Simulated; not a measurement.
Molecular dynamics, with input and output: Al₂H₄O

System: Al₂H₄O.
Method: RKS PBE-d3bj/def2-SVP.

The geometry comes from this level: PBE0-D4/def2-TZVP. Figures and captions count atoms from 1; the log counts them from 0 in places.

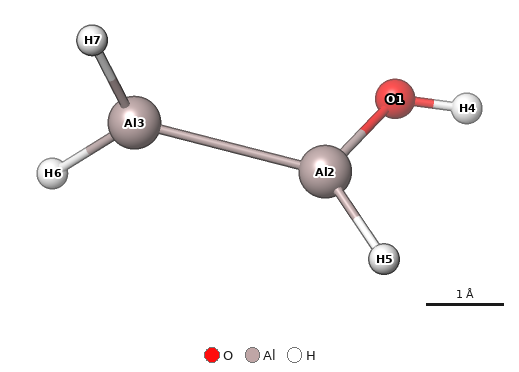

*The starting structure (ball-and-stick view, seen at a tilt; atoms are numbered from 1 in the order of the input). Sticks mark near contacts.*

## Input
```yaml
crystal:
  periodic: [false, false, false]
  atoms:
    - {symbol: O, position_ang: [-1.761142, -0.901764, -0.372930]}
    - {symbol: Al, position_ang: [-0.424051, 0.060226, -0.815782]}
    - {symbol: Al, position_ang: [1.332174, 0.339367, 1.062632]}
    - {symbol: H, position_ang: [-2.486374, -1.090704, -0.967632]}
    - {symbol: H, position_ang: [-0.413066, 0.659674, -2.297365]}
    - {symbol: H, position_ang: [2.554984, -0.670254, 1.230417]}
    - {symbol: H, position_ang: [1.258574, 1.535355, 2.114761]}
basis:
  gaussian: {orbitals: def2-SVP}
hamiltonian: {xc: {name: PBE}, dispersion: d3bj}
md: {timestep: 1 fs, n_steps: 20, ensemble: nvt_langevin, temperature: 500, initial_velocities: maxwell_boltzmann, friction: 0.01, seed: 287}
```

Run on 2 threads of Arm Neoverse V2, 23 GiB of memory available, shared host.

Command:
```bash
dft run in.yaml --threads 2 --pin off --events-out ev --progress --plain --max-ram 4352MiB
```

## The program's output
```
Functional definition: PBE
  name "PBE"
  cite "Perdew, Burke & Ernzerhof, Phys. Rev. Lett. 77, 3865 (1996) doi:10.1103/PhysRevLett.77.3865"
  parent pbe
  parameter kappa = 0.804
  parameter beta = 0.06672455060314922
  exchange = pbe_x(kappa = kappa, mu = beta*pi^2/3)
  correlation = pbe_c(beta = beta)
761 factors; their error is unknown
mean field evaluation 1: about -15283.4945 eV, gradient 6.0e1 eV
mean field evaluation 2: about -15151.9830 eV, gradient 1.8e2 eV
mean field evaluation 4: about -15290.2752 eV, gradient 9.1e0 eV
mean field evaluation 8: about -15290.6348 eV, gradient 1.0e-1 eV
mean field evaluation 16: about -15290.6348 eV, gradient 1.7e-5 eV
mean field -15290.63484368 eV, -561.9204661408 hartree, gradient 1.7e-5 eV, S^2 0.000000; 0 other end points of the search recorded, 0 dependent functions left out
the calculation of the forces begins
reference -15290.63488738 eV, -561.9204677465 hartree; 19, 19 occupied and 51, 51 virtual orbitals, 761 factors
md step     0: t =     0.00 fs  T =   428.6 K  F+E_penalty+E_count = -15290.72769632 eV  E_kin = 0.387780 eV  (25 SCF iters)
these checks for a lower state are left out or cut short: starts, cluster_reference, orbital_swaps, neighbouring_geometries, increment
761 factors; their error is unknown
mean field -15290.62371765 eV, -561.9200572666 hartree, gradient 2.1e-5 eV, S^2 0.000000; 0 other end points of the search recorded, 0 dependent functions left out
[... from here on the field's lines of each further geometry are left out, up to the last ...]
md step     1: t =     1.00 fs  T =   390.7 K  F+E_penalty+E_count = -15290.71650488 eV  E_kin = 0.353505 eV  (26 SCF iters, 3 dispersion substeps)
md step     2: t =     2.00 fs  T =   351.2 K  F+E_penalty+E_count = -15290.66437617 eV  E_kin = 0.317809 eV  (26 SCF iters, 3 dispersion substeps)
md step     3: t =     3.00 fs  T =   280.8 K  F+E_penalty+E_count = -15290.61946595 eV  E_kin = 0.254090 eV  (26 SCF iters, 3 dispersion substeps)
md step     4: t =     4.00 fs  T =   239.4 K  F+E_penalty+E_count = -15290.61177950 eV  E_kin = 0.216648 eV  (25 SCF iters, 3 dispersion substeps)
md step     5: t =     5.00 fs  T =   253.8 K  F+E_penalty+E_count = -15290.62391102 eV  E_kin = 0.229627 eV  (26 SCF iters, 3 dispersion substeps)
md step     6: t =     6.00 fs  T =   228.8 K  F+E_penalty+E_count = -15290.62328307 eV  E_kin = 0.207063 eV  (26 SCF iters, 3 dispersion substeps)
md step     7: t =     7.00 fs  T =   226.9 K  F+E_penalty+E_count = -15290.60675450 eV  E_kin = 0.205329 eV  (25 SCF iters, 3 dispersion substeps)
md step     8: t =     8.00 fs  T =   259.8 K  F+E_penalty+E_count = -15290.61484097 eV  E_kin = 0.235035 eV  (26 SCF iters, 3 dispersion substeps)
md step     9: t =     9.00 fs  T =   264.9 K  F+E_penalty+E_count = -15290.64040347 eV  E_kin = 0.239662 eV  (26 SCF iters, 3 dispersion substeps)
md step    10: t =    10.00 fs  T =   251.3 K  F+E_penalty+E_count = -15290.63234750 eV  E_kin = 0.227361 eV  (26 SCF iters, 3 dispersion substeps)
md step    11: t =    11.00 fs  T =   237.7 K  F+E_penalty+E_count = -15290.60096680 eV  E_kin = 0.215047 eV  (27 SCF iters, 3 dispersion substeps)
md step    12: t =    12.00 fs  T =   204.0 K  F+E_penalty+E_count = -15290.58655520 eV  E_kin = 0.184590 eV  (27 SCF iters, 3 dispersion substeps)
md step    13: t =    13.00 fs  T =   207.0 K  F+E_penalty+E_count = -15290.59391588 eV  E_kin = 0.187325 eV  (27 SCF iters, 3 dispersion substeps)
md step    14: t =    14.00 fs  T =   194.7 K  F+E_penalty+E_count = -15290.59813199 eV  E_kin = 0.176181 eV  (27 SCF iters, 3 dispersion substeps)
md step    15: t =    15.00 fs  T =   218.3 K  F+E_penalty+E_count = -15290.59077479 eV  E_kin = 0.197481 eV  (27 SCF iters, 3 dispersion substeps)
md step    16: t =    16.00 fs  T =   259.0 K  F+E_penalty+E_count = -15290.59591523 eV  E_kin = 0.234385 eV  (27 SCF iters, 3 dispersion substeps)
md step    17: t =    17.00 fs  T =   261.6 K  F+E_penalty+E_count = -15290.61295845 eV  E_kin = 0.236714 eV  (27 SCF iters, 3 dispersion substeps)
md step    18: t =    18.00 fs  T =   265.3 K  F+E_penalty+E_count = -15290.60816137 eV  E_kin = 0.240039 eV  (27 SCF iters, 3 dispersion substeps)
md step    19: t =    19.00 fs  T =   219.6 K  F+E_penalty+E_count = -15290.56984184 eV  E_kin = 0.198701 eV  (27 SCF iters, 3 dispersion substeps)
the calculation of the forces begins
reference -15290.43204666 eV, -561.9130134875 hartree; 19, 19 occupied and 51, 51 virtual orbitals, 761 factors
761 factors; their error is unknown
mean field evaluation 192: about -15290.4320 eV, gradient 1.7e-3 eV
mean field -15290.43200294 eV, -561.9130118811 hartree, gradient 1.1e-5 eV, S^2 0.000000; 1 other end points of the search recorded, 0 dependent functions left out
the calculation of the forces begins
reference -15290.43204666 eV, -561.9130134875 hartree; 19, 19 occupied and 51, 51 virtual orbitals, 761 factors
md step    20: t =    20.00 fs  T =   167.7 K  F+E_penalty+E_count = -15290.52436345 eV  E_kin = 0.151724 eV  (27 SCF iters, 3 dispersion substeps)
```

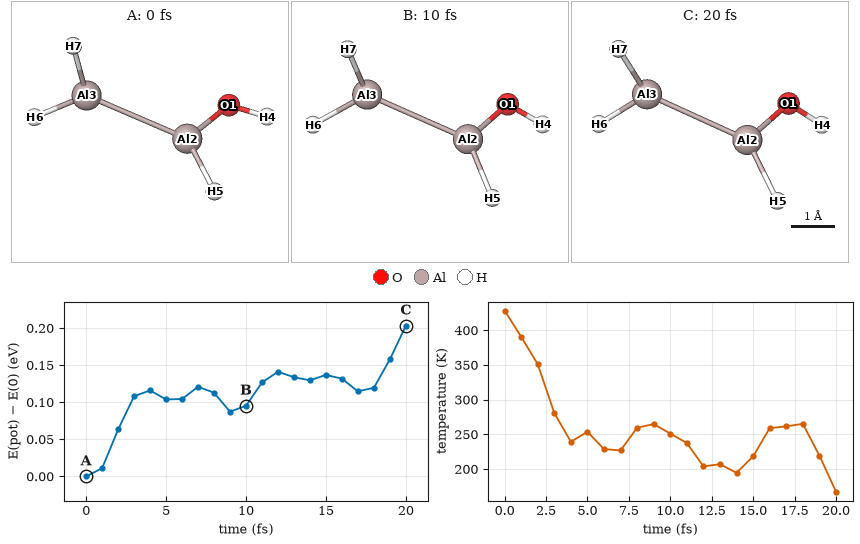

*Frames of the molecular dynamics (ball-and-stick, seen at a tilt) above the curves, on which the letters mark them.*

The trajectory kept here has 21 frames over 20 fs. The temperature starts at 429 K, ranges from 168 to 429 K and averages 226 K over the second half. The potential energy ends 0.203 eV above its first value. After an unweighted best fit of the last frame on the first, the root-mean-square displacement is 0.20 Å, and H7 has moved furthest (0.33 Å).

```
Total energy: -15290.52440717 eV, -561.9164076737 hartree
Atom 0 at    -1.744362    -0.968060    -0.267803 Å, force    -0.154682    -0.139864    -1.141468 eV/Å
Atom 1 at    -0.444835     0.108752    -0.826584 Å, force    -0.784038    -0.806599    -0.064798 eV/Å
Atom 2 at     1.368654     0.334410     1.020780 Å, force    -0.118093     1.246466     0.161016 eV/Å
Atom 3 at    -2.316364    -1.391643    -0.977171 Å, force     0.724203     0.671484     0.993531 eV/Å
Atom 4 at    -0.545618     0.383847    -2.452326 Å, force     0.195907     0.140772     0.441862 eV/Å
Atom 5 at     2.613733    -0.580173     0.875513 Å, force     0.542405    -0.692308    -0.059016 eV/Å
Atom 6 at     1.684164     1.523003     2.143922 Å, force    -0.405702    -0.419951    -0.331128 eV/Å
Dipole moment:    -0.149744    -0.032114    -0.167545 e Å
```

## Trajectory as extended XYZ (Å, eV, eV/Å), 21 frames, from step=0 to step=20
```
7
Properties=species:S:1:pos:R:3:forces:R:3 step=0 time_fs=0.0 energy=-15290.72770 temperature=428.6
O    -1.7611   -0.9018   -0.3729    0.0339  -0.2257   0.6134
Al   -0.4241    0.0602   -0.8158    0.5392   0.3101   0.0170
Al    1.3322    0.3394    1.0626   -0.1490  -0.0214  -0.1641
H    -2.4864   -1.0907   -0.9676   -0.5929  -0.1704  -0.4443
H    -0.4131    0.6597   -2.2974    0.0115   0.0829  -0.1909
H     2.5550   -0.6703    1.2304    0.1605  -0.1269   0.0287
H     1.2586    1.5354    2.1148   -0.0031   0.1515   0.1403
7
Properties=species:S:1:pos:R:3:forces:R:3 step=1 time_fs=1.0 energy=-15290.71651 temperature=390.7
O    -1.7531   -0.9035   -0.3669   -1.0676  -0.6060  -0.1250
Al   -0.4296    0.0621   -0.8148    0.7608   0.5622  -0.3364
Al    1.3323    0.3376    1.0613   -0.3886   0.4000  -0.0674
H    -2.4762   -1.1091   -0.9971    0.2988   0.0722   0.3333
H    -0.4091    0.6567   -2.3311   -0.0030  -0.0462   0.1432
H     2.5471   -0.6471    1.2020    0.4075  -0.3424   0.0665
H     1.2766    1.5526    2.1232   -0.0080  -0.0397  -0.0141
7
Properties=species:S:1:pos:R:3:forces:R:3 step=2 time_fs=2.0 energy=-15290.66438 temperature=351.2
O    -1.7459   -0.9050   -0.3603   -1.9175  -0.9556  -0.7404
Al   -0.4349    0.0636   -0.8137    0.9696   0.7698  -0.6034
Al    1.3328    0.3362    1.0601   -0.5401   0.7424   0.0429
H    -2.4647   -1.1296   -1.0236    0.9561   0.2913   0.9854
H    -0.4023    0.6520   -2.3593   -0.0210  -0.1375   0.3928
H     2.5466   -0.6297    1.1736    0.5694  -0.4816   0.0862
H     1.2965    1.5708    2.1326   -0.0166  -0.2288  -0.1634
7
Properties=species:S:1:pos:R:3:forces:R:3 step=3 time_fs=3.0 energy=-15290.61947 temperature=280.8
O    -1.7393   -0.9069   -0.3539   -2.2274  -1.1396  -0.9617
Al   -0.4395    0.0652   -0.8130    1.1475   0.9255  -0.7880
Al    1.3331    0.3354    1.0597   -0.5637   0.9473   0.1322
H    -2.4447   -1.1470   -1.0382    1.1103   0.3717   1.2228
H    -0.3937    0.6464   -2.3836   -0.0431  -0.2041   0.5834
H     2.5548   -0.6182    1.1453    0.6050  -0.5161   0.0906
H     1.3161    1.5875    2.1407   -0.0285  -0.3848  -0.2793
7
Properties=species:S:1:pos:R:3:forces:R:3 step=4 time_fs=4.0 energy=-15290.61178 temperature=239.4
O    -1.7338   -0.9093   -0.3487   -2.0290  -1.1250  -0.7716
Al   -0.4430    0.0672   -0.8131    1.2707   1.0137  -0.8731
Al    1.3329    0.3352    1.0594   -0.4509   0.9972   0.1833
H    -2.4149   -1.1603   -1.0406    0.8072   0.2897   1.0247
H    -0.3868    0.6396   -2.4007   -0.0629  -0.2405   0.6973
H     2.5708   -0.6124    1.1187    0.5090  -0.4495   0.0855
H     1.3353    1.5993    2.1452   -0.0441  -0.4856  -0.3461
7
Properties=species:S:1:pos:R:3:forces:R:3 step=5 time_fs=5.0 energy=-15290.62391 temperature=253.8
O    -1.7298   -0.9122   -0.3437   -1.4351  -0.9169  -0.2344
Al   -0.4457    0.0696   -0.8136    1.3343   1.0239  -0.8503
Al    1.3328    0.3353    1.0586   -0.2524   0.9364   0.1931
H    -2.3791   -1.1712   -1.0344    0.1661   0.0567   0.4557
H    -0.3800    0.6289   -2.4082   -0.0806  -0.2435   0.7231
H     2.5929   -0.6105    1.0944    0.3275  -0.3223   0.0797
H     1.3535    1.6063    2.1443   -0.0598  -0.5344  -0.3670
7
Properties=species:S:1:pos:R:3:forces:R:3 step=6 time_fs=6.0 energy=-15290.62328 temperature=228.8
O    -1.7277   -0.9159   -0.3385   -0.5627  -0.5344   0.5834
Al   -0.4480    0.0720   -0.8144    1.3361   0.9699  -0.7548
Al    1.3330    0.3362    1.0575   -0.0089   0.7975   0.1626
H    -2.3433   -1.1803   -1.0232   -0.6945  -0.3078  -0.4113
H    -0.3750    0.6143   -2.4094   -0.0936  -0.2247   0.6913
H     2.6179   -0.6138    1.0714    0.0935  -0.1579   0.0800
H     1.3698    1.6105    2.1381   -0.0699  -0.5425  -0.3512
7
Properties=species:S:1:pos:R:3:forces:R:3 step=7 time_fs=7.0 energy=-15290.60675 temperature=226.9
O    -1.7266   -0.9200   -0.3329    0.1823  -0.1555   1.2923
Al   -0.4498    0.0744   -0.8156    1.2782   0.8634  -0.6069
Al    1.3334    0.3374    1.0563    0.2503   0.6037   0.0965
H    -2.3161   -1.1912   -1.0129   -1.3784  -0.6377  -1.1657
H    -0.3760    0.5963   -2.4053   -0.0932  -0.1828   0.6030
H     2.6447   -0.6208    1.0514   -0.1599   0.0159   0.0834
H     1.3863    1.6092    2.1294   -0.0793  -0.5071  -0.3026
7
Properties=species:S:1:pos:R:3:forces:R:3 step=8 time_fs=8.0 energy=-15290.61484 temperature=259.8
O    -1.7249   -0.9246   -0.3265    0.2285  -0.0860   1.2419
Al   -0.4513    0.0773   -0.8170    1.1884   0.7180  -0.4153
Al    1.3345    0.3382    1.0546    0.4773   0.3801  -0.0163
H    -2.3050   -1.2065   -1.0112   -1.3397  -0.6439  -1.1422
H    -0.3792    0.5751   -2.3957   -0.0841  -0.1161   0.4495
H     2.6718   -0.6272    1.0310   -0.3844   0.1631   0.0904
H     1.4031    1.6010    2.1166   -0.0860  -0.4152  -0.2080
7
Properties=species:S:1:pos:R:3:forces:R:3 step=9 time_fs=9.0 energy=-15290.64040 temperature=264.9
O    -1.7228   -0.9290   -0.3192   -0.4306  -0.3858   0.3831
Al   -0.4525    0.0806   -0.8180    1.0797   0.5554  -0.2038
Al    1.3360    0.3385    1.0522    0.6516   0.1563  -0.1578
H    -2.3082   -1.2271   -1.0214   -0.5842  -0.2756  -0.2917
H    -0.3837    0.5543   -2.3827   -0.0689  -0.0368   0.2528
H     2.6956   -0.6327    1.0107   -0.5595   0.2722   0.1002
H     1.4202    1.5896    2.1006   -0.0880  -0.2858  -0.0828
7
Properties=species:S:1:pos:R:3:forces:R:3 step=10 time_fs=10.0 energy=-15290.63235 temperature=251.3
O    -1.7219   -0.9335   -0.3119   -1.1140  -0.7321  -0.5432
Al   -0.4537    0.0839   -0.8191    0.9447   0.3789   0.0311
Al    1.3380    0.3386    1.0502    0.7793  -0.0650  -0.3173
H    -2.3163   -1.2496   -1.0351    0.2168   0.1534   0.6294
H    -0.3936    0.5362   -2.3685   -0.0466   0.0460   0.0322
H     2.7148   -0.6378    0.9938   -0.6909   0.3478   0.1077
H     1.4398    1.5757    2.0846   -0.0894  -0.1289   0.0601
7
Properties=species:S:1:pos:R:3:forces:R:3 step=11 time_fs=11.0 energy=-15290.60097 temperature=237.7
O    -1.7224   -0.9380   -0.3054   -1.4228  -0.9035  -1.0906
Al   -0.4543    0.0871   -0.8204    0.7714   0.1741   0.3022
Al    1.3400    0.3386    1.0486    0.8538  -0.2599  -0.4864
H    -2.3209   -1.2727   -1.0418    0.6773   0.4343   1.1603
H    -0.4070    0.5170   -2.3547   -0.0204   0.1321  -0.2103
H     2.7280   -0.6398    0.9773   -0.7693   0.3826   0.1143
H     1.4620    1.5611    2.0694   -0.0900   0.0403   0.2104
7
Properties=species:S:1:pos:R:3:forces:R:3 step=12 time_fs=12.0 energy=-15290.58655 temperature=204.0
O    -1.7243   -0.9428   -0.3007   -1.2766  -0.8216  -1.1393
Al   -0.4540    0.0902   -0.8220    0.5718  -0.0531   0.6082
Al    1.3425    0.3379    1.0469    0.8616  -0.3688  -0.6237
H    -2.3185   -1.2911   -1.0358    0.7072   0.4847   1.1771
H    -0.4218    0.4959   -2.3419    0.0052   0.2192  -0.4702
H     2.7325   -0.6372    0.9606   -0.7770   0.3665   0.1198
H     1.4858    1.5495    2.0569   -0.0922   0.1731   0.3281
7
Properties=species:S:1:pos:R:3:forces:R:3 step=13 time_fs=13.0 energy=-15290.59392 temperature=207.0
O    -1.7275   -0.9477   -0.2972   -0.7397  -0.4851  -0.7435
Al   -0.4533    0.0930   -0.8238    0.3738  -0.2679   0.8892
Al    1.3456    0.3365    1.0451    0.8213  -0.3834  -0.7051
H    -2.3100   -1.2984   -1.0201    0.3500   0.2885   0.7345
H    -0.4387    0.4756   -2.3335    0.0251   0.2887  -0.6874
H     2.7299   -0.6321    0.9460   -0.7298   0.3123   0.1204
H     1.5104    1.5410    2.0492   -0.1006   0.2469   0.3920
7
Properties=species:S:1:pos:R:3:forces:R:3 step=14 time_fs=14.0 energy=-15290.59813 temperature=194.7
O    -1.7310   -0.9518   -0.2936    0.0359   0.0127  -0.0504
Al   -0.4524    0.0956   -0.8253    0.1903  -0.4426   1.0712
Al    1.3490    0.3353    1.0424    0.7608  -0.3271  -0.7215
H    -2.2986   -1.3012   -0.9989   -0.2548  -0.0738  -0.0090
H    -0.4543    0.4568   -2.3318    0.0385   0.3264  -0.8049
H     2.7231   -0.6265    0.9352   -0.6527   0.2386   0.1115
H     1.5355    1.5338    2.0480   -0.1180   0.2658   0.4030
7
Properties=species:S:1:pos:R:3:forces:R:3 step=15 time_fs=15.0 energy=-15290.59078 temperature=218.3
O    -1.7339   -0.9558   -0.2901    0.8014   0.5200   0.6488
Al   -0.4512    0.0985   -0.8264    0.0073  -0.5829   1.1229
Al    1.3525    0.3348    1.0393    0.6859  -0.1805  -0.6572
H    -2.2904   -1.3069   -0.9771   -0.8500  -0.4463  -0.7505
H    -0.4678    0.4395   -2.3376    0.0514   0.3338  -0.8038
H     2.7125   -0.6204    0.9257   -0.5466   0.1468   0.0957
H     1.5620    1.5294    2.0548   -0.1495   0.2092   0.3441
7
Properties=species:S:1:pos:R:3:forces:R:3 step=16 time_fs=16.0 energy=-15290.59591 temperature=259.0
O    -1.7367   -0.9594   -0.2865    1.1106   0.7481   0.8270
Al   -0.4497    0.1016   -0.8271   -0.1790  -0.6839   1.0159
Al    1.3561    0.3344    1.0358    0.5821   0.0808  -0.5061
H    -2.2899   -1.3184   -0.9653   -0.9942  -0.5466  -0.9546
H    -0.4819    0.4222   -2.3524    0.0709   0.3123  -0.6626
H     2.6962   -0.6129    0.9154   -0.3894   0.0198   0.0737
H     1.5920    1.5288    2.0698   -0.2009   0.0695   0.2067
7
Properties=species:S:1:pos:R:3:forces:R:3 step=17 time_fs=17.0 energy=-15290.61296 temperature=261.6
O    -1.7392   -0.9625   -0.2817    0.8609   0.6032   0.3808
Al   -0.4483    0.1038   -0.8274   -0.3538  -0.7473   0.7977
Al    1.3596    0.3341    1.0324    0.4406   0.3920  -0.3215
H    -2.2965   -1.3343   -0.9658   -0.6006  -0.2936  -0.5184
H    -0.4985    0.4058   -2.3733    0.0981   0.2756  -0.4281
H     2.6768   -0.6027    0.9056   -0.1830  -0.1422   0.0439
H     1.6207    1.5282    2.0901   -0.2623  -0.0878   0.0456
7
Properties=species:S:1:pos:R:3:forces:R:3 step=18 time_fs=18.0 energy=-15290.60816 temperature=265.3
O    -1.7414   -0.9651   -0.2763    0.3596   0.2658  -0.3417
Al   -0.4471    0.1058   -0.8273   -0.5189  -0.7870   0.5249
Al    1.3626    0.3343    1.0290    0.2558   0.7016  -0.1529
H    -2.3057   -1.3540   -0.9738    0.0253   0.1340   0.2015
H    -0.5176    0.3935   -2.3975    0.1321   0.2339  -0.1489
H     2.6558   -0.5902    0.8943    0.0648  -0.3326   0.0096
H     1.6452    1.5265    2.1099   -0.3186  -0.2157  -0.0925
7
Properties=species:S:1:pos:R:3:forces:R:3 step=19 time_fs=19.0 energy=-15290.56984 temperature=219.6
O    -1.7431   -0.9667   -0.2717   -0.0376  -0.0288  -0.9152
Al   -0.4459    0.1077   -0.8268   -0.6670  -0.8020   0.2087
Al    1.3655    0.3345    1.0253    0.0591   1.0014   0.0143
H    -2.3140   -1.3744   -0.9796    0.5251   0.5012   0.7757
H    -0.5345    0.3867   -2.4254    0.1684   0.1859   0.1655
H     2.6332   -0.5826    0.8839    0.3209  -0.5259  -0.0260
H     1.6677    1.5258    2.1277   -0.3689  -0.3318  -0.2229
7
Properties=species:S:1:pos:R:3:forces:R:3 step=20 time_fs=20.0 energy=-15290.52436 temperature=167.7
O    -1.7444   -0.9681   -0.2678   -0.1547  -0.1399  -1.1415
Al   -0.4448    0.1088   -0.8266   -0.7840  -0.8066  -0.0648
Al    1.3687    0.3344    1.0208   -0.1181   1.2465   0.1610
H    -2.3164   -1.3916   -0.9772    0.7242   0.6715   0.9935
H    -0.5456    0.3838   -2.4523    0.1959   0.1408   0.4419
H     2.6137   -0.5802    0.8755    0.5424  -0.6923  -0.0590
H     1.6842    1.5230    2.1439   -0.4057  -0.4200  -0.3311
```

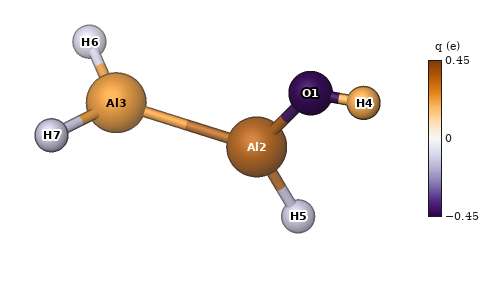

*Mulliken charges, as the colour of each atom (ball-and-stick view, seen at a tilt; atoms are numbered from 1 in the order of the input).*

By element: O −0.43, Al +0.25 to +0.37 and H −0.15 to +0.19 e.

## Results in brief

- outcome: finished
- mean temperature over the second half: 226 K
- trajectory: 20 steps, 20 fs
- ensemble: nvt_langevin
- temperature in the input: 500 K
- time step: 1 fs
- potential energy (last step): −15290.5244 eV
- mean-field energy (last step): −15290.4320 eV
- dispersion energy (last step): −0.0924 eV
- SCF solution under orbital rotations (last step): stable
- largest force (length of the vector) (last step): 1.401 eV/Å
- dipole moment (last step): 1.09 D
- wall time: 18 s (CPU time 33 s)
- peak memory: 0.33 GiB

## Notes

So short a trajectory is not equilibrated. The logged temperature at the start can lie below the typed one, since it is counted over all degrees of freedom. The mean temperature stays far from the 500 K of the thermostat over the second half: the run isn't equilibrated.
